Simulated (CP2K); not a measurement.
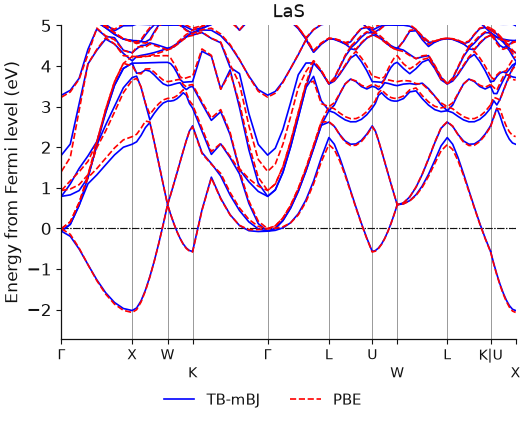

Band structures of rocksalt LaS, space group Fm-3m, 2 atoms in the primitive cell (cubic a = 5.854 Å), by two methods on the same cell. Each is counted from its own Fermi level.

Question: How do the methods compare?

Answer: Both give a metal. Levels within 1 eV of the Fermi level differ by 0.04 eV on average and by 0.15 eV at most (at Γ). Filled levels 1 to 5 eV under it lie 0.15 eV deeper on average in TB-mBJ than in PBE.

Settings. TB-mBJ: GTH_POTENTIALS La GTH-PBE-q11; POTENTIAL_UZH S GTH-PBE-q6; TZVP-MOLOPT-SR-GTH, TZVP-MOLOPT-PBE-GTH basis, no spin polarisation, no spin-orbit coupling, 8×8×8 k mesh, Fermi-Dirac smearing of 0.026 eV (CP2K). PBE: GTH_POTENTIALS La GTH-PBE-q11; POTENTIAL_UZH S GTH-PBE-q6; TZVP-MOLOPT-SR-GTH, TZVP-MOLOPT-PBE-GTH basis, no spin polarisation, no spin-orbit coupling, 8×8×8 k mesh, Fermi-Dirac smearing of 0.026 eV (CP2K 2026.2).

The basis of atomic orbitals isn't converged, which shifts gaps and empty levels. An odd number of electrons without spin polarisation forces a metal. Spin-orbit coupling is left out, which matters for La. TB-mBJ: this is a model potential without an energy functional, so only levels have meaning. TB-mBJ: the potentials were made for another functional.

Wall time of the runs with 2 atoms in the input: PBE band structure, 58 s; TB-mBJ band structure, 3.3 min. They ran on 2 threads of Arm Neoverse V1. Launch command: `OMP_NUM_THREADS=2 cp2k.psmp -i las_bands.inp -o las_bands.out`. Each time covers all that its run computed. The hosts were shared, so the times are rough.
